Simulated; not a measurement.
```cif
data_structure
_symmetry_space_group_name_H-M 'P 1'
_symmetry_Int_Tables_number 1
_cell_length_a 3.0690
_cell_length_b 3.1839
_cell_length_c 3.5695
_cell_angle_alpha 89.523
_cell_angle_beta 89.852
_cell_angle_gamma 61.830
_cell_volume 30.75
loop_
_atom_site_label
_atom_site_type_symbol
_atom_site_fract_x
_atom_site_fract_y
_atom_site_fract_z
_atom_site_occupancy
Zr1 Zr 0.00000 0.00000 0.00000 1
B1 B 0.66667 0.66667 0.50000 1
B2 B 0.33333 0.33333 0.50000 1
```

Space group P-1; changed on purpose from its base cell (cell strained at random at fixed volume); computed pressure about −14 GPa in this cell.

Theory: the program Kohn-Sham DFT of a periodic cell, LDA, DFT+U, JTH PAW.

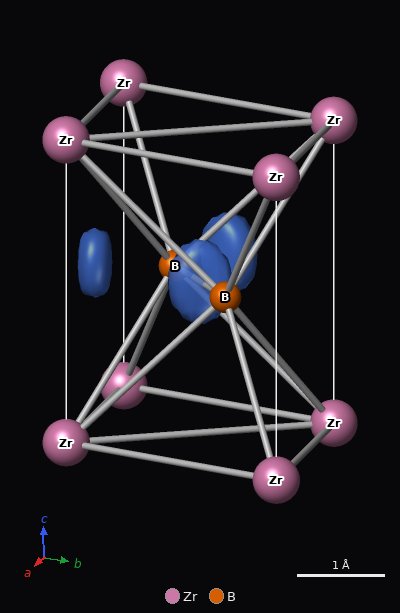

ZrB2. Isosurface of the electron localisation function at 0.8 (blue), seen slightly off an axis. Only the valence region is drawn (cores and ρ < 0.01 e/Å³ removed). Sticks mark near contacts.

**What do the ELF domains correspond to?**

At this value the surface marks out three regions between bonded B–B atoms (shared pairs), counted in one cell of 3 atoms. Any copies at cell faces, edges or corners count once. Profiles from the grid: B–B (1.79 Å): the ELF peaks at about 0.90 between the atoms. Zr–B (2.52 Å): the ELF peaks at about 0.60 in the valence shell of B, 0.8 Å from its nucleus, and is about 0.20 at the midpoint.

The LDA+U band structure behind this (3 atoms in its input) took 14 s of wall time on 2 threads of Arm Neoverse V1. The host was shared with other jobs. The program was a development build.
